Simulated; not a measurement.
# Molecular dynamics, with input and output: C$_{3}$H$_{7}$BOSi (part 1 of 2)

C$_{3}$H$_{7}$BOSi, computed with RKS revPBE-d3bjatm/6-31G*.

The geometry comes from this level: PBE0-D4/def2-TZVP. Figures and captions count atoms from 1; the log counts them from 0 in places.

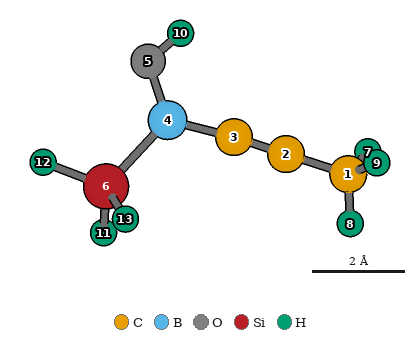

*The structure as given in the input (ball-and-stick view, seen at a tilt; atoms are numbered from 1 in the order of the input).*

Bond lengths as drawn: B–C 1.52 Å, B–O 1.36 Å, B–Si 2.03 Å, C–C 1.21 to 1.45 Å, C–H 1.09 Å, H–O 0.96 Å and H–Si 1.49 Å.

## Key numbers

```csv
quantity,value
outcome,finished
mean temperature over the second half,444 K
trajectory,"50 steps, 50 fs"
ensemble,nvt_nose_hoover
temperature in the input,700 K
time step,1 fs
potential energy (last step),−13821.8029 eV
mean-field energy (last step),−13821.1675 eV
dispersion energy (last step),−0.6354 eV
SCF solution under orbital rotations (last step),stable
largest force (length of the vector) (last step),2.286 eV/Å
dipole moment (last step),3.02 D
hardware,"4 threads of Intel Xeon, 15 GiB of memory available, shared host"
wall time,30 s (CPU time 1.8 min)
peak memory,0.17 GiB
```

So short a trajectory is not equilibrated. The temperature stays far from the 700 K of the thermostat over the second half: the run isn't equilibrated.

## Input
```yaml
crystal:
  periodic: [false, false, false]
  atoms:
    - {symbol: C, position_ang: [0.227580, -2.214008, 1.894689]}
    - {symbol: C, position_ang: [0.352636, -1.083744, 1.001275]}
    - {symbol: C, position_ang: [0.458703, -0.135496, 0.255240]}
    - {symbol: B, position_ang: [0.495354, 1.043969, -0.702519]}
    - {symbol: O, position_ang: [1.635922, 1.750024, -0.911276]}
    - {symbol: Si, position_ang: [-1.186487, 1.589800, -1.698542]}
    - {symbol: H, position_ang: [1.077483, -2.892596, 1.787564]}
    - {symbol: H, position_ang: [-0.688730, -2.774776, 1.695550]}
    - {symbol: H, position_ang: [0.198897, -1.875616, 2.933851]}
    - {symbol: H, position_ang: [2.377668, 1.416642, -0.394882]}
    - {symbol: H, position_ang: [-1.685233, 0.449697, -2.519819]}
    - {symbol: H, position_ang: [-0.978810, 2.757429, -2.598529]}
    - {symbol: H, position_ang: [-2.264580, 1.933877, -0.727703]}
basis:
  gaussian: {orbitals: "6-31G*"}
hamiltonian: {xc: {name: revPBE}, dispersion: d3bjatm}
md: {timestep: 1 fs, n_steps: 50, ensemble: nvt_nose_hoover, temperature: 700, initial_velocities: maxwell_boltzmann, seed: 348}
```

Launch command:
```bash
dft run in.yaml --threads 4 --pin off --events-out ev --progress --plain --max-ram 10444MiB
```

## Log
```
Functional definition: revPBE
  name "revPBE"
  cite "Zhang & Yang, Phys. Rev. Lett. 80, 890 (1998) doi:10.1103/PhysRevLett.80.890"
  cite "Perdew, Burke & Ernzerhof, Phys. Rev. Lett. 77, 3865 (1996) doi:10.1103/PhysRevLett.77.3865"
  parameter kappa = 1.245
  parameter beta = 0.06672455060314922
  exchange = pbe_x(kappa = kappa, mu = beta*pi^2/3)
  correlation = pbe_c(beta = beta)
1283 factors; their error is unknown
mean field evaluation 1: about -13812.7072 eV, gradient 6.3e1 eV
mean field evaluation 2: about -13800.7492 eV, gradient 1.0e2 eV
mean field evaluation 4: about -13821.5538 eV, gradient 7.0e0 eV
mean field evaluation 8: about -13821.6845 eV, gradient 3.4e-1 eV
mean field evaluation 16: about -13821.5963 eV, gradient 1.3e-4 eV
mean field -13821.59628503 eV, -507.9342948605 hartree, gradient 5.9e-5 eV, S^2 0.000000; 0 other end points of the search recorded, 0 dependent functions left out
the calculation of the forces begins
reference -13821.59633081 eV, -507.9342965428 hartree; 26, 26 occupied and 82, 82 virtual orbitals, 1283 factors
md step     0: t =     0.00 fs  T =   700.0 K  F+E_penalty+E_count = -13822.22557127 eV  E_kin = 0.995302 eV  conserved = -13821.23026928 eV  (28 SCF iters)
these checks for a lower state are left out or cut short: starts, cluster_reference, orbital_swaps, neighbouring_geometries, increment
1283 factors; their error is unknown
mean field -13821.46942118 eV, -507.9296326998 hartree, gradient 1.7e-5 eV, S^2 0.000000; 0 other end points of the search recorded, 0 dependent functions left out
the calculation of the forces begins
reference -13821.46946695 eV, -507.9296343818 hartree; 26, 26 occupied and 82, 82 virtual orbitals, 1283 factors
md step     1: t =     1.00 fs  T =   621.3 K  F+E_penalty+E_count = -13822.09899253 eV  E_kin = 0.883386 eV  conserved = -13821.21560936 eV  (31 SCF iters, 3 dispersion substeps)
[... from here on the SCF iterations and repeated set-up lines of each step are left out, up to the last step ...]
md step     2: t =     2.00 fs  T =   554.6 K  F+E_penalty+E_count = -13821.99510300 eV  E_kin = 0.788634 eV  conserved = -13821.20649163 eV  (31 SCF iters, 3 dispersion substeps)
md step     3: t =     3.00 fs  T =   568.4 K  F+E_penalty+E_count = -13822.03040028 eV  E_kin = 0.808174 eV  conserved = -13821.22230018 eV  (32 SCF iters, 3 dispersion substeps)
md step     4: t =     4.00 fs  T =   550.7 K  F+E_penalty+E_count = -13822.00430895 eV  E_kin = 0.782977 eV  conserved = -13821.22148668 eV  (31 SCF iters, 3 dispersion substeps)
md step     5: t =     5.00 fs  T =   478.8 K  F+E_penalty+E_count = -13821.89461678 eV  E_kin = 0.680745 eV  conserved = -13821.21413318 eV  (31 SCF iters, 3 dispersion substeps)
md step     6: t =     6.00 fs  T =   415.4 K  F+E_penalty+E_count = -13821.80075505 eV  E_kin = 0.590612 eV  conserved = -13821.21053720 eV  (32 SCF iters, 3 dispersion substeps)
md step     7: t =     7.00 fs  T =   400.9 K  F+E_penalty+E_count = -13821.78023590 eV  E_kin = 0.570029 eV  conserved = -13821.21076936 eV  (32 SCF iters, 3 dispersion substeps)
md step     8: t =     8.00 fs  T =   431.3 K  F+E_penalty+E_count = -13821.82789140 eV  E_kin = 0.613268 eV  conserved = -13821.21540776 eV  (32 SCF iters, 3 dispersion substeps)
md step     9: t =     9.00 fs  T =   455.3 K  F+E_penalty+E_count = -13821.86981278 eV  E_kin = 0.647316 eV  conserved = -13821.22356505 eV  (31 SCF iters, 3 dispersion substeps)
md step    10: t =    10.00 fs  T =   412.0 K  F+E_penalty+E_count = -13821.80411681 eV  E_kin = 0.585860 eV  conserved = -13821.21964769 eV  (31 SCF iters, 3 dispersion substeps)
md step    11: t =    11.00 fs  T =   363.0 K  F+E_penalty+E_count = -13821.71827886 eV  E_kin = 0.516169 eV  conserved = -13821.20383405 eV  (33 SCF iters, 3 dispersion substeps)
md step    12: t =    12.00 fs  T =   414.3 K  F+E_penalty+E_count = -13821.80513085 eV  E_kin = 0.589143 eV  conserved = -13821.21809985 eV  (33 SCF iters, 3 dispersion substeps)
md step    13: t =    13.00 fs  T =   470.6 K  F+E_penalty+E_count = -13821.89222317 eV  E_kin = 0.669165 eV  conserved = -13821.22566410 eV  (31 SCF iters, 3 dispersion substeps)
md step    14: t =    14.00 fs  T =   444.7 K  F+E_penalty+E_count = -13821.84752368 eV  E_kin = 0.632344 eV  conserved = -13821.21833976 eV  (31 SCF iters, 3 dispersion substeps)
md step    15: t =    15.00 fs  T =   385.7 K  F+E_penalty+E_count = -13821.75753648 eV  E_kin = 0.548394 eV  conserved = -13821.21284862 eV  (33 SCF iters, 3 dispersion substeps)
md step    16: t =    16.00 fs  T =   352.1 K  F+E_penalty+E_count = -13821.70802622 eV  E_kin = 0.500597 eV  conserved = -13821.21166863 eV  (32 SCF iters, 3 dispersion substeps)
md step    17: t =    17.00 fs  T =   358.4 K  F+E_penalty+E_count = -13821.71930555 eV  E_kin = 0.509653 eV  conserved = -13821.21445668 eV  (30 SCF iters, 3 dispersion substeps)
md step    18: t =    18.00 fs  T =   372.0 K  F+E_penalty+E_count = -13821.74531132 eV  E_kin = 0.528934 eV  conserved = -13821.22181320 eV  (32 SCF iters, 3 dispersion substeps)
md step    19: t =    19.00 fs  T =   327.0 K  F+E_penalty+E_count = -13821.68329933 eV  E_kin = 0.464968 eV  conserved = -13821.22442014 eV  (32 SCF iters, 3 dispersion substeps)
md step    20: t =    20.00 fs  T =   237.3 K  F+E_penalty+E_count = -13821.53639605 eV  E_kin = 0.337417 eV  conserved = -13821.20563805 eV  (33 SCF iters, 3 dispersion substeps)
md step    21: t =    21.00 fs  T =   247.8 K  F+E_penalty+E_count = -13821.55544444 eV  E_kin = 0.352385 eV  conserved = -13821.21025606 eV  (32 SCF iters, 3 dispersion substeps)
md step    22: t =    22.00 fs  T =   323.7 K  F+E_penalty+E_count = -13821.68069576 eV  E_kin = 0.460226 eV  conserved = -13821.22835324 eV  (33 SCF iters, 3 dispersion substeps)
md step    23: t =    23.00 fs  T =   311.3 K  F+E_penalty+E_count = -13821.65519719 eV  E_kin = 0.442688 eV  conserved = -13821.22120514 eV  (32 SCF iters, 3 dispersion substeps)
md step    24: t =    24.00 fs  T =   239.1 K  F+E_penalty+E_count = -13821.54167213 eV  E_kin = 0.339978 eV  conserved = -13821.21113958 eV  (33 SCF iters, 3 dispersion substeps)
md step    25: t =    25.00 fs  T =   203.3 K  F+E_penalty+E_count = -13821.48667587 eV  E_kin = 0.289033 eV  conserved = -13821.20773382 eV  (33 SCF iters, 3 dispersion substeps)
md step    26: t =    26.00 fs  T =   243.9 K  F+E_penalty+E_count = -13821.54644893 eV  E_kin = 0.346827 eV  conserved = -13821.21041237 eV  (33 SCF iters, 3 dispersion substeps)
md step    27: t =    27.00 fs  T =   330.8 K  F+E_penalty+E_count = -13821.67746168 eV  E_kin = 0.470312 eV  conserved = -13821.21889470 eV  (33 SCF iters, 3 dispersion substeps)
md step    28: t =    28.00 fs  T =   381.6 K  F+E_penalty+E_count = -13821.75481806 eV  E_kin = 0.542528 eV  conserved = -13821.22527320 eV  (31 SCF iters, 3 dispersion substeps)
md step    29: t =    29.00 fs  T =   367.2 K  F+E_penalty+E_count = -13821.71825075 eV  E_kin = 0.522102 eV  conserved = -13821.21048625 eV  (32 SCF iters, 3 dispersion substeps)
md step    30: t =    30.00 fs  T =   408.6 K  F+E_penalty+E_count = -13821.77324460 eV  E_kin = 0.580980 eV  conserved = -13821.20806055 eV  (31 SCF iters, 3 dispersion substeps)
md step    31: t =    31.00 fs  T =   517.4 K  F+E_penalty+E_count = -13821.94505019 eV  E_kin = 0.735701 eV  conserved = -13821.22694486 eV  (32 SCF iters, 3 dispersion substeps)
md step    32: t =    32.00 fs  T =   546.8 K  F+E_penalty+E_count = -13821.98216399 eV  E_kin = 0.777465 eV  conserved = -13821.22440828 eV  (32 SCF iters, 3 dispersion substeps)
md step    33: t =    33.00 fs  T =   487.5 K  F+E_penalty+E_count = -13821.88591326 eV  E_kin = 0.693171 eV  conserved = -13821.21454596 eV  (32 SCF iters, 3 dispersion substeps)
md step    34: t =    34.00 fs  T =   430.0 K  F+E_penalty+E_count = -13821.79646698 eV  E_kin = 0.611427 eV  conserved = -13821.20874565 eV  (32 SCF iters, 3 dispersion substeps)
md step    35: t =    35.00 fs  T =   436.0 K  F+E_penalty+E_count = -13821.80409016 eV  E_kin = 0.619960 eV  conserved = -13821.20968324 eV  (32 SCF iters, 3 dispersion substeps)
md step    36: t =    36.00 fs  T =   494.9 K  F+E_penalty+E_count = -13821.89355559 eV  E_kin = 0.703686 eV  conserved = -13821.21746304 eV  (31 SCF iters, 3 dispersion substeps)
md step    37: t =    37.00 fs  T =   527.2 K  F+E_penalty+E_count = -13821.94657888 eV  E_kin = 0.749552 eV  conserved = -13821.22690990 eV  (31 SCF iters, 3 dispersion substeps)
md step    38: t =    38.00 fs  T =   463.4 K  F+E_penalty+E_count = -13821.84587480 eV  E_kin = 0.658902 eV  conserved = -13821.21911753 eV  (31 SCF iters, 3 dispersion substeps)
md step    39: t =    39.00 fs  T =   396.5 K  F+E_penalty+E_count = -13821.73155641 eV  E_kin = 0.563738 eV  conserved = -13821.20197270 eV  (32 SCF iters, 3 dispersion substeps)
md step    40: t =    40.00 fs  T =   442.7 K  F+E_penalty+E_count = -13821.81262692 eV  E_kin = 0.629512 eV  conserved = -13821.21928773 eV  (32 SCF iters, 3 dispersion substeps)
md step    41: t =    41.00 fs  T =   487.9 K  F+E_penalty+E_count = -13821.87958892 eV  E_kin = 0.693738 eV  conserved = -13821.22431773 eV  (31 SCF iters, 3 dispersion substeps)
md step    42: t =    42.00 fs  T =   459.0 K  F+E_penalty+E_count = -13821.82668724 eV  E_kin = 0.652672 eV  conserved = -13821.21486391 eV  (31 SCF iters, 3 dispersion substeps)
md step    43: t =    43.00 fs  T =   425.5 K  F+E_penalty+E_count = -13821.77116369 eV  E_kin = 0.604948 eV  conserved = -13821.20933971 eV  (32 SCF iters, 3 dispersion substeps)
md step    44: t =    44.00 fs  T =   447.2 K  F+E_penalty+E_count = -13821.79975659 eV  E_kin = 0.635813 eV  conserved = -13821.20936685 eV  (32 SCF iters, 3 dispersion substeps)
md step    45: t =    45.00 fs  T =   525.2 K  F+E_penalty+E_count = -13821.91303235 eV  E_kin = 0.746729 eV  conserved = -13821.21434567 eV  (32 SCF iters, 3 dispersion substeps)
md step    46: t =    46.00 fs  T =   601.8 K  F+E_penalty+E_count = -13822.02923659 eV  E_kin = 0.855626 eV  conserved = -13821.22473702 eV  (31 SCF iters, 3 dispersion substeps)
md step    47: t =    47.00 fs  T =   581.3 K  F+E_penalty+E_count = -13822.00050732 eV  E_kin = 0.826501 eV  conserved = -13821.22840598 eV  (31 SCF iters, 3 dispersion substeps)
md step    48: t =    48.00 fs  T =   467.5 K  F+E_penalty+E_count = -13821.81456394 eV  E_kin = 0.664749 eV  conserved = -13821.20715134 eV  (31 SCF iters, 3 dispersion substeps)
md step    49: t =    49.00 fs  T =   425.1 K  F+E_penalty+E_count = -13821.75365546 eV  E_kin = 0.604391 eV  conserved = -13821.20914915 eV  (31 SCF iters, 3 dispersion substeps)
these checks for a lower state are left out or cut short: starts, cluster_reference, orbital_swaps, neighbouring_geometries, increment
1283 factors; their error is unknown
mean field -13821.16745532 eV, -507.9185356591 hartree, gradient 1.7e-5 eV, S^2 0.000000; 0 other end points of the search recorded, 0 dependent functions left out
the calculation of the forces begins
reference -13821.16750097 eV, -507.9185373367 hartree; 26, 26 occupied and 82, 82 virtual orbitals, 1283 factors
1283 factors; their error is unknown
mean field evaluation 416: about -13820.9205 eV, gradient 1.2e1 eV
mean field -13821.16745532 eV, -507.9185356591 hartree, gradient 1.8e-5 eV, S^2 0.000000; 1 other end points of the search recorded, 0 dependent functions left out
the calculation of the forces begins
reference -13821.16750097 eV, -507.9185373367 hartree; 26, 26 occupied and 82, 82 virtual orbitals, 1283 factors
md step    50: t =    50.00 fs  T =   450.7 K  F+E_penalty+E_count = -13821.80288063 eV  E_kin = 0.640870 eV  conserved = -13821.22445045 eV  (30 SCF iters, 3 dispersion substeps)
```

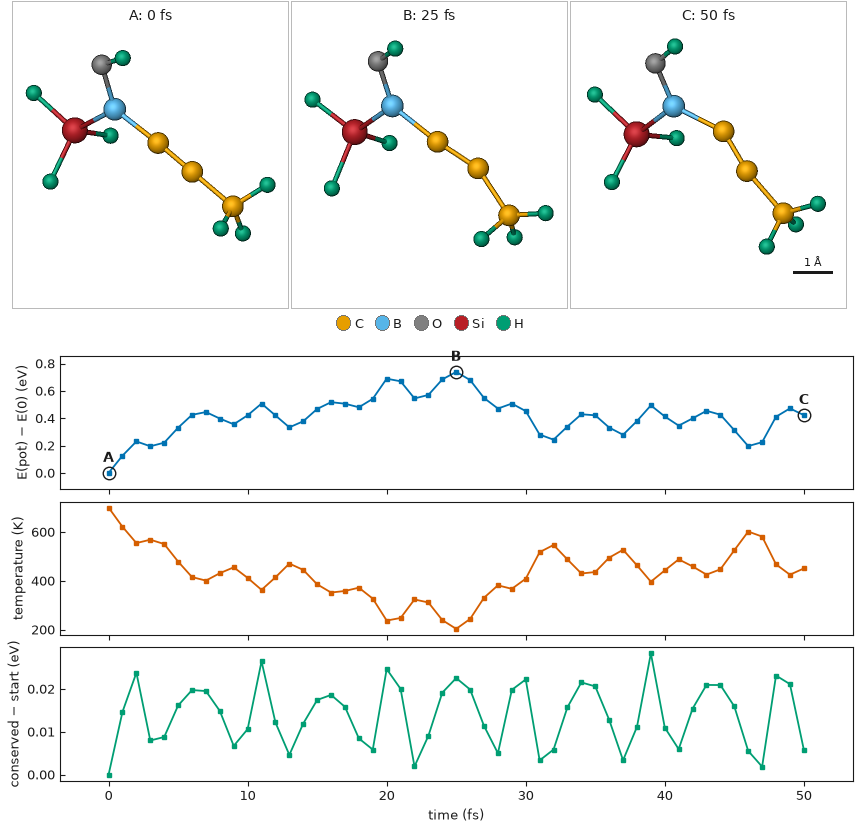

*Frames of the molecular dynamics (ball-and-stick, seen at a tilt) above the curves, on which the letters mark them.*

The trajectory kept here has 51 frames over 50 fs. The temperature starts at 700 K, ranges from 203 to 700 K and averages 444 K over the second half. The potential energy ends 0.423 eV above its first value. The conserved quantity stays within 0.028 eV. After an unweighted best fit of the last frame on the first, the root-mean-square displacement is 0.34 Å, and H9 has moved furthest (0.55 Å).

```
Total energy: -13821.80292628 eV, -507.9418887863 hartree
Atom 0 at    -0.058513    -2.113991     1.812459 Å, force    -0.231657    -0.748067     0.166783 eV/Å
Atom 1 at     0.378904    -0.991109     0.995559 Å, force     0.444387    -0.665250    -0.080540 eV/Å
Atom 2 at     0.787459    -0.235450     0.106638 Å, force    -0.736292     0.535581     0.222897 eV/Å
Atom 3 at     0.587770     1.050560    -0.713826 Å, force    -0.087025    -1.319459     0.388956 eV/Å
Atom 4 at     1.610662     1.876746    -0.954134 Å, force     0.067853     1.979482    -1.141429 eV/Å
Atom 5 at    -1.205219     1.472906    -1.559791 Å, force     1.394231    -0.212011    -1.779989 eV/Å
Atom 6 at     0.771139    -2.784820     2.176775 Å, force    -0.289914     0.320726    -0.632624 eV/Å
Atom 7 at    -0.789980    -2.703786     1.164908 Å, force     0.573392     0.279900     0.964967 eV/Å
Atom 8 at    -0.529219    -1.799761     2.769039 Å, force    -0.308169     0.095410    -0.374989 eV/Å
Atom 9 at     2.493911     1.629795    -0.683356 Å, force     0.773375    -0.617320     0.601483 eV/Å
Atom 10 at    -1.621921     0.232268    -2.378572 Å, force    -0.034596     0.546554     0.325788 eV/Å
Atom 11 at    -0.984396     2.669467    -2.511254 Å, force    -0.276965    -0.493958     0.270243 eV/Å
Atom 12 at    -2.192431     1.841837    -0.607260 Å, force    -1.288621     0.298412     1.068455 eV/Å
Dipole moment:     0.250982    -0.375866     0.435813 e Å
```

## Trajectory as extended XYZ (Å, eV, eV/Å), 16 of the 51 frames kept, from step=0 to step=50
```
13
Properties=species:S:1:pos:R:3:forces:R:3 step=0 time_fs=0.0 energy=-13822.22557 temperature=700.0
C     0.2276   -2.2140    1.8947    0.0071   0.0100  -0.0036
C     0.3526   -1.0837    1.0013   -0.1450  -1.2807   1.0013
C     0.4587   -0.1355    0.2552    0.1357   1.5110  -1.1963
B     0.4954    1.0440   -0.7025   -0.4575  -0.3764   0.1590
O     1.6359    1.7500   -0.9113    0.0798   0.9035  -0.7165
Si   -1.1865    1.5898   -1.6985    0.1909  -0.0236   0.0806
H     1.0775   -2.8926    1.7876    0.3004  -0.2942  -0.0010
H    -0.6887   -2.7748    1.6955   -0.3341  -0.2471  -0.0364
H     0.1989   -1.8756    2.9339   -0.0165   0.0727   0.4081
H     2.3777    1.4166   -0.3949    0.5756  -0.3676   0.4896
H    -1.6852    0.4497   -2.5198   -0.1191  -0.1873  -0.1531
H    -0.9788    2.7574   -2.5985   -0.0012   0.2172  -0.1797
H    -2.2646    1.9339   -0.7277   -0.2161   0.0625   0.1480
```
